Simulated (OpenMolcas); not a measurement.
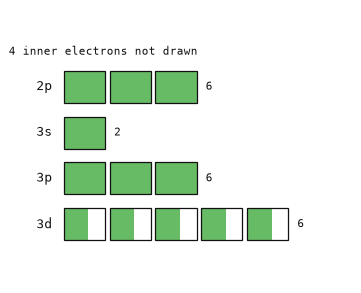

*The outer shells of the leading configuration of the lowest level: a box for each of the 2l + 1 orbitals, shaded by the share of the shell that is filled, with the electron count at the right.*

Multiconfigurational calculation: Ni⁴⁺ (part 1 of 2)

System: Ni⁴⁺, among 6 point charges of −1.43 e at 1.95 Å, octahedron (Oh), whose field is part of the energies.
Method: state-averaged CASSCF, active space 6 electrons in the shell 3d, basis ANO-RCC-VDZP, DKH2 scalar Hamiltonian, spin-orbit coupling by RASSI with atomic mean-field integrals (OpenMolcas).

Key numbers:

| quantity | value |
| --- | --- |
| outcome | converged |
| energy of the lowest spin-free term | −1524.31928 hartree |
| energy of the lowest spin-orbit level | −1524.32292 hartree |
| largest spread among components of a term | 0.0 cm⁻¹ |
| hardware | 1 thread of Arm Neoverse V1, 112 GiB of memory available, shared host |
| wall time | 28 s |

Notes:

Without dynamic correlation the splittings between terms come out too large, often by 20 to 50 %. To bear in mind: point charges lack covalency, field too small at true ligand charges; small active space favours high spin, ground spin may be wrong.

Input file:
```
&GATEWAY
Coord
1

Ni 0.0 0.0 0.0
Basis=ANO-RCC-VDZP
Group=XYZ
NoMove
AngMom=0.0 0.0 0.0
AMFI
XField
3 Angstrom 0
1.950000 0.000000 0.000000 -1.430000
0.000000 1.950000 0.000000 -1.430000
0.000000 0.000000 1.950000 -1.430000
&SEWARD
&RASSCF
FileOrb=start.orb
Symmetry=1
Spin=5
nActEl=6 0 0
Inactive=3 6
Ras2=5 0
CIRoot=5 5 1
SDav=5
CIMx=300
Iter=120 100
PrWF=0.3
OrbListing=Nothing
MaxOrb=0
>>> COPY $Project.JobIph JOB001
&RASSCF
FileOrb=start.orb
Symmetry=1
Spin=3
nActEl=6 0 0
Inactive=3 6
Ras2=5 0
CIRoot=45 45 1
SDav=45
CIMx=300
Iter=120 100
PrWF=0.3
OrbListing=Nothing
MaxOrb=0
>>> COPY $Project.JobIph JOB002
&RASSCF
FileOrb=start.orb
Symmetry=1
Spin=1
nActEl=6 0 0
Inactive=3 6
Ras2=5 0
CIRoot=50 50 1
SDav=50
CIMx=300
Iter=120 100
PrWF=0.3
OrbListing=Nothing
MaxOrb=0
>>> COPY $Project.JobIph JOB003
&RASSI
NrOfJobIphs=3 5 45 50
1 2 3 4 5
1 2 3 4 5 6 7 8 9 10 11 12 13 14 15 16 17 18 19 20 21 22 23 24 25 26 27
28 29 30 31 32 33 34 35 36 37 38 39 40 41 42 43 44 45
1 2 3 4 5 6 7 8 9 10 11 12 13 14 15 16 17 18 19 20 21 22 23 24 25 26 27
28 29 30 31 32 33 34 35 36 37 38 39 40 41 42 43 44 45 46 47 48 49 50
IphNames
JOB001
JOB002
JOB003
EJob
SpinOrbit
DIPRint=1.0
SOCoupling=1000.0
Subsets=2
Property=9
'ANGMOM' 1 'ANGMOM' 2 'ANGMOM' 3 'MLTPL  1' 1 'MLTPL  1' 2 'MLTPL  1' 3
'AMFI' 1 'AMFI' 2 'AMFI' 3
SOProperty=3
'ANGMOM' 1 'ANGMOM' 2 'ANGMOM' 3
```

The file start.orb holds starting orbitals from an earlier step. A driver script formed the levels outside the program, from RASSI's spin-orbit matrix and the active-space energies, averaged over the components of each term or state.

Run as:
```bash
OMP_NUM_THREADS=1 MOLCAS_MEM=1689 MOLCAS_PROJECT=a pymolcas a.inp > a.log  # once for each step of the input, in one work folder
```

Log (extracts):
```
--- SEWARD ---
Basis set label: NI.ANO-RCC...5S4P2D1F.

      Electronic valence basis set:
      ------------------
      Associated Effective Charge  28.000000 au
      Associated Actual Charge     28.000000 au
      Nuclear Model: Point charge

      Shell  nPrim  nBasis  Cartesian Spherical Contaminant
         s      21       5        X
         p      15       4        X
         d      10       2                 X
         f       6       1                 X
                  Relativistic Douglas-Kroll-Hess integrals:
                    - DKH order of Hamiltonian: 2
                    - DKH order of Properties : 0
                  Atomic mean-field integrals
--- RASSCF ---
Wave function specifications:
      -----------------------------

      Number of closed shell electrons          18
      Number of electrons in active shells       6
      Max number of holes in RAS1 space          0
      Max nr of electrons in RAS3 space          0
      Number of inactive orbitals                9
      Number of active orbitals                  5
      Number of secondary orbitals              20
      Spin quantum number                      2.0
      State symmetry                             1
Orbital specifications:
      -----------------------

      Symmetry species                           1   2
                                                ag  au
      Frozen orbitals                            0   0
      Inactive orbitals                          3   6
      Active orbitals                            5   0
      RAS1 orbitals                              0   0
      RAS2 orbitals                              5   0
      RAS3 orbitals                              0   0
      Secondary orbitals                         7  13
      Deleted orbitals                           0   0
      Number of basis functions                 15  19
      Number of CSFs                             5
      Number of root(s) required                 5
      Iter CI   SX   CI       RASSCF       Energy    max ROT     max BLB   max BLB  Level Ln srch  Step   QN
          iter iter root      energy       change     param      element    value   shift minimum  type update
 Nr of preliminary CI iterations:   1
      Total energies have been shifted. Add                -1000.00 au
        1   1    5    0  -523.42410130    0.00E+00  -2.09E-01*   8  15 1  8.72E-01*  0.00   0.00    SX    NO
        2   1    5    0  -524.26878022   -8.45E-01*  3.80E-02    6  12 2  4.08E-01*  0.00   0.00    SX    NO
        3   1    5    0  -524.30494449   -3.62E-02* -3.26E-02    6  12 2 -9.84E-02*  0.00   0.00    SX    NO
        4   1    5    0  -524.31232084   -7.38E-03*  1.76E-02    5  11 2  7.44E-02*  0.00   0.00    SX    NO
        5   1    4    0  -524.31457826   -2.26E-03* -6.49E-03    6  12 2 -4.14E-02*  0.00   0.63    QN   YES
        6   1    4    0  -524.31583184   -1.25E-03* -2.94E-04    4  11 1  1.15E-03*  0.00   1.04    QN   YES
        7   1    3    0  -524.31583367   -1.83E-06* -4.00E-06    4  10 2  5.54E-05   0.00   1.00    QN   YES
        8   1    3    0  -524.31583367   -1.24E-09  -5.65E-07    5  11 2  6.75E-06   0.00   1.15    QN   YES
      Convergence after  8 iterations
        9   1    3    0  -524.31583367   -1.89E-11  -5.65E-07    3   9 1 -2.00E-08   0.00   1.15    QN   YES
      Natural orbitals and occupation numbers for root  1
      sym 1:   1.000000   2.000000   1.000000   1.000000   1.000000
      Natural orbitals and occupation numbers for root  2
      sym 1:   1.000000   2.000000   1.000000   1.000000   1.000000
      Natural orbitals and occupation numbers for root  3
      sym 1:   1.000000   1.000000   2.000000   1.000000   1.000000
::    RASSCF root number  1 Total energy:  -1524.31927654
::    RASSCF root number  2 Total energy:  -1524.31927654
::    RASSCF root number  3 Total energy:  -1524.31927654
::    RASSCF root number  4 Total energy:  -1524.31066936
::    RASSCF root number  5 Total energy:  -1524.31066936
--- RASSCF ---
Wave function specifications:
      -----------------------------

      Number of closed shell electrons          18
      Number of electrons in active shells       6
      Max number of holes in RAS1 space          0
      Max nr of electrons in RAS3 space          0
      Number of inactive orbitals                9
      Number of active orbitals                  5
      Number of secondary orbitals              20
      Spin quantum number                      1.0
      State symmetry                             1
Orbital specifications:
      -----------------------

      Symmetry species                           1   2
                                                ag  au
      Frozen orbitals                            0   0
      Inactive orbitals                          3   6
      Active orbitals                            5   0
      RAS1 orbitals                              0   0
      RAS2 orbitals                              5   0
      RAS3 orbitals                              0   0
      Secondary orbitals                         7  13
      Deleted orbitals                           0   0
      Number of basis functions                 15  19
      Number of CSFs                            45
      Number of root(s) required                45
      Iter CI   SX   CI       RASSCF       Energy    max ROT     max BLB   max BLB  Level Ln srch  Step   QN
          iter iter root      energy       change     param      element    value   shift minimum  type update
 Nr of preliminary CI iterations:   1
      Total energies have been shifted. Add                -1000.00 au
        1   1    3    0  -524.11232286    0.00E+00   8.79E-03    8  15 1 -2.39E-02*  0.00   0.00    SX    NO
        2   1    4    0  -524.11295753   -6.35E-04* -3.56E-03    6  12 2 -1.88E-02*  0.00   0.00    SX    NO
        3   1    4    0  -524.11307547   -1.18E-04* -2.34E-03    6  12 2  8.94E-03*  0.00   0.00    SX    NO
        4   1    4    0  -524.11311530   -3.98E-05*  1.37E-03    6  12 2 -5.62E-03*  0.00   0.00    SX    NO
        5   1    4    0  -524.11312952   -1.42E-05* -5.12E-04    6  12 2  3.32E-03*  0.00   0.63    QN   YES
        6   1    3    0  -524.11313735   -7.83E-06*  1.08E-06    8  15 1 -4.30E-06   0.00   1.00    QN   YES
        7   1    2    0  -524.11313735   -2.64E-11  -2.73E-08    6  12 2 -2.30E-07   0.00   1.01    QN   YES
      Convergence after  7 iterations
        8   1    2    0  -524.11313735   -1.82E-12  -2.73E-08    6  12 2 -3.26E-08   0.00   1.01    QN   YES
      Natural orbitals and occupation numbers for root  1
      sym 1:   0.926478   1.356146   1.561380   1.510989   0.645007
      Natural orbitals and occupation numbers for root  2
      sym 1:   0.656314   1.560048   1.505981   1.363131   0.914525
      Natural orbitals and occupation numbers for root  3
      sym 1:   0.630348   1.519102   1.348665   1.559997   0.941888
::    RASSCF root number  1 Total energy:  -1524.18877541
::    RASSCF root number  2 Total energy:  -1524.18877541
::    RASSCF root number  3 Total energy:  -1524.18877541
::    RASSCF root number  4 Total energy:  -1524.18634265
::    RASSCF root number  5 Total energy:  -1524.18634265
::    RASSCF root number  6 Total energy:  -1524.18634265
::    RASSCF root number  7 Total energy:  -1524.18159620
::    RASSCF root number  8 Total energy:  -1524.18159620
::    RASSCF root number  9 Total energy:  -1524.18159620
::    RASSCF root number 10 Total energy:  -1524.18078174
::    RASSCF root number 11 Total energy:  -1524.18078174
::    RASSCF root number 12 Total energy:  -1524.16999878
::    RASSCF root number 13 Total energy:  -1524.16999878
::    RASSCF root number 14 Total energy:  -1524.16999878
::    RASSCF root number 15 Total energy:  -1524.16349250
::    RASSCF root number 16 Total energy:  -1524.16349250
::    RASSCF root number 17 Total energy:  -1524.16349250
::    RASSCF root number 18 Total energy:  -1524.16182773
::    RASSCF root number 19 Total energy:  -1524.16182773
::    RASSCF root number 20 Total energy:  -1524.16182773
::    RASSCF root number 21 Total energy:  -1524.16126814
::    RASSCF root number 22 Total energy:  -1524.15256389
::    RASSCF root number 23 Total energy:  -1524.15256389
::    RASSCF root number 24 Total energy:  -1524.15256389
::    RASSCF root number 25 Total energy:  -1524.14823324
::    RASSCF root number 26 Total energy:  -1524.14823324
::    RASSCF root number 27 Total energy:  -1524.14534693
::    RASSCF root number 28 Total energy:  -1524.14534693
::    RASSCF root number 29 Total energy:  -1524.14534693
::    RASSCF root number 30 Total energy:  -1524.14450195
--- RASSCF ---
Wave function specifications:
      -----------------------------

      Number of closed shell electrons          18
      Number of electrons in active shells       6
      Max number of holes in RAS1 space          0
      Max nr of electrons in RAS3 space          0
      Number of inactive orbitals                9
      Number of active orbitals                  5
      Number of secondary orbitals              20
      Spin quantum number                      0.0
      State symmetry                             1
Orbital specifications:
      -----------------------

      Symmetry species                           1   2
                                                ag  au
      Frozen orbitals                            0   0
      Inactive orbitals                          3   6
      Active orbitals                            5   0
      RAS1 orbitals                              0   0
      RAS2 orbitals                              5   0
      RAS3 orbitals                              0   0
      Secondary orbitals                         7  13
      Deleted orbitals                           0   0
      Number of basis functions                 15  19
      Number of CSFs                            50
      Number of root(s) required                50
      Iter CI   SX   CI       RASSCF       Energy    max ROT     max BLB   max BLB  Level Ln srch  Step   QN
          iter iter root      energy       change     param      element    value   shift minimum  type update
 Nr of preliminary CI iterations:   1
      Total energies have been shifted. Add                -1000.00 au
        1   1    3    0  -524.01219664    0.00E+00  -4.35E-03    5  12 1 -1.14E-02*  0.00   0.00    SX    NO
        2   1    4    0  -524.01235532   -1.59E-04* -1.77E-03    6  12 2 -9.47E-03*  0.00   0.00    SX    NO
        3   1    4    0  -524.01238482   -2.95E-05* -1.17E-03    6  12 2  4.49E-03*  0.00   0.00    SX    NO
        4   1    4    0  -524.01239486   -1.00E-05* -6.83E-04    6  12 2 -2.83E-03*  0.00   0.00    SX    NO
        5   1    4    0  -524.01239846   -3.59E-06*  2.56E-04    6  12 2  1.68E-03*  0.00   0.63    QN   YES
        6   1    2    0  -524.01240045   -2.00E-06*  3.61E-07    5  12 1 -1.31E-06   0.00   1.00    QN   YES
        7   1    2    0  -524.01240045   -6.82E-13  -1.98E-08    6  12 2 -1.61E-07   0.00   0.45    QN   YES
      Convergence after  7 iterations
        8   1    2    0  -524.01240045    4.55E-13  -1.98E-08    6  12 2 -1.52E-08   0.00   0.45    QN   YES
      Natural orbitals and occupation numbers for root  1
      sym 1:   0.315605   1.789597   0.315605   1.789597   1.789597
      Natural orbitals and occupation numbers for root  2
      sym 1:   0.840223   0.466567   1.172761   1.677174   1.843275
      Natural orbitals and occupation numbers for root  3
      sym 1:   0.535311   1.879586   1.261724   1.553117   0.770262
::    RASSCF root number  1 Total energy:  -1524.12779287
::    RASSCF root number  2 Total energy:  -1524.12428447
::    RASSCF root number  3 Total energy:  -1524.12428447
::    RASSCF root number  4 Total energy:  -1524.12428447
::    RASSCF root number  5 Total energy:  -1524.12086852
::    RASSCF root number  6 Total energy:  -1524.12086852
::    RASSCF root number  7 Total energy:  -1524.12086852
::    RASSCF root number  8 Total energy:  -1524.11474133
::    RASSCF root number  9 Total energy:  -1524.11443318
::    RASSCF root number 10 Total energy:  -1524.11443318
::    RASSCF root number 11 Total energy:  -1524.11367893
::    RASSCF root number 12 Total energy:  -1524.11367893
::    RASSCF root number 13 Total energy:  -1524.11367893
::    RASSCF root number 14 Total energy:  -1524.11013858
::    RASSCF root number 15 Total energy:  -1524.10798219
::    RASSCF root number 16 Total energy:  -1524.10798219
::    RASSCF root number 17 Total energy:  -1524.10798219
::    RASSCF root number 18 Total energy:  -1524.10603261
::    RASSCF root number 19 Total energy:  -1524.10603261
::    RASSCF root number 20 Total energy:  -1524.10052557
::    RASSCF root number 21 Total energy:  -1524.10052557
::    RASSCF root number 22 Total energy:  -1524.10052557
::    RASSCF root number 23 Total energy:  -1524.07119153
::    RASSCF root number 24 Total energy:  -1524.05831444
::    RASSCF root number 25 Total energy:  -1524.05831444
::    RASSCF root number 26 Total energy:  -1524.05831444
::    RASSCF root number 27 Total energy:  -1524.05044005
::    RASSCF root number 28 Total energy:  -1524.05044005
::    RASSCF root number 29 Total energy:  -1524.01546956
::    RASSCF root number 30 Total energy:  -1524.01408253
```

(Continued in part 2.)
